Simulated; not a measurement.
# Band structure of Cs₃Sn₂Br₇

A slab with the composition Cs₃Sn₂Br₇, 11.9 Å thick; a = 5.839 Å in the plane. These bands were taken from a PBE calculation with spin–orbit coupling by the program (a plane-wave cutoff of 420 eV and 6 × 6 × 1 k-points). Zero is the top of the valence band.

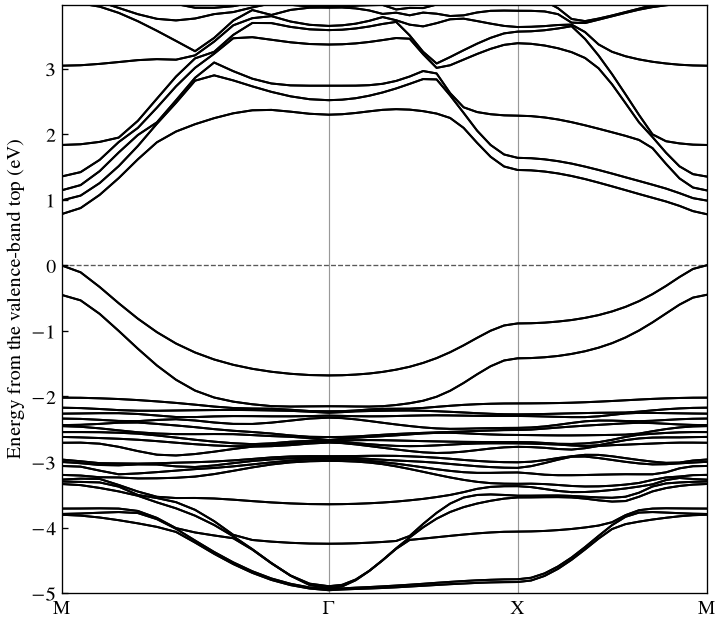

## Questions

1. Where on the path is the highest filled state?
2. Where does the lowest empty state lie?
3. Is the gap on this path direct, and how large is it?

## Answers

1. At M.
2. At M.
3. Direct, 0.78 eV.

Gaps from PBE tend to fall short of measured ones, often by a third or more.

The run (SCF, fields at the nuclei and bands, PBE, spin-orbit, Cs3Sn2Br7, 12 atoms, k-mesh 6×6×1, cutoff 420 eV) took 9.4 min on 4 threads of Intel Xeon Platinum 8259CL at 2.50GHz (Skylake/Cascade Lake), shared host.
